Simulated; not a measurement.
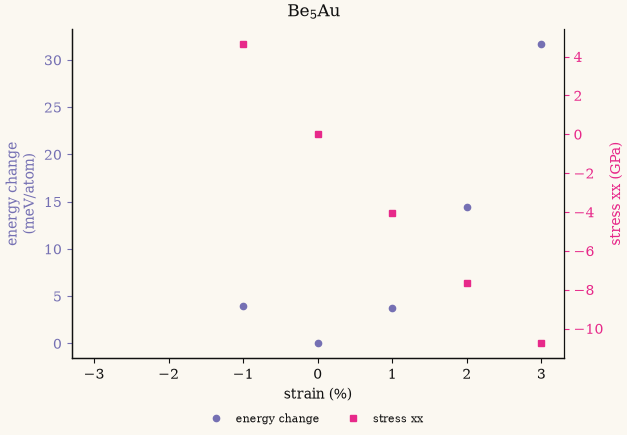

The picture above shows the energy change and stress xx against strain for Be₅Au, space group F-43m (No. 216).

Cell as given: a = 4.312 Å, b = 4.312 Å, c = 4.312 Å, α = 60.00°, β = 60.00°, γ = 60.00°; 6 atoms.

Calculation: energy, stress and cell of a relaxed crystal along a series of strains, atoms and what the cell freedom names relaxed within the symmetry; stress is positive in compression; plane waves with PAW datasets, Γ-centred k mesh; energies extrapolated to zero smearing. Level: r2SCAN, no spin polarisation.

wave cutoff 500 eV; k mesh 10×10×10; occupations Gaussian; smearing width 0.1 eV; strain kind isotropic; cell freedom cell held, all vectors scaled.

The stress yy equals the stress xx; the stress zz equals the stress xx.

The points at strain −3 % and −2 % are left out of the plot. What values does the calculation give there?

```json
{"strain (%)": "-3", "energy change (meV/atom)": "37.77", "stress xx (GPa)": "15.78"}
{"strain (%)": "-2", "energy change (meV/atom)": "16.31", "stress xx (GPa)": "9.86"}
```

Wall times with 6 atoms in the input: r2SCAN relaxation (6 runs), 13 to 17 s each on one thread of Intel Xeon 6975P-C (Granite Rapids); r2SCAN single point, 23 s on one thread of Arm Neoverse N1. Each time covers all that its run computed. The hosts were shared with other jobs. The program was a development build.
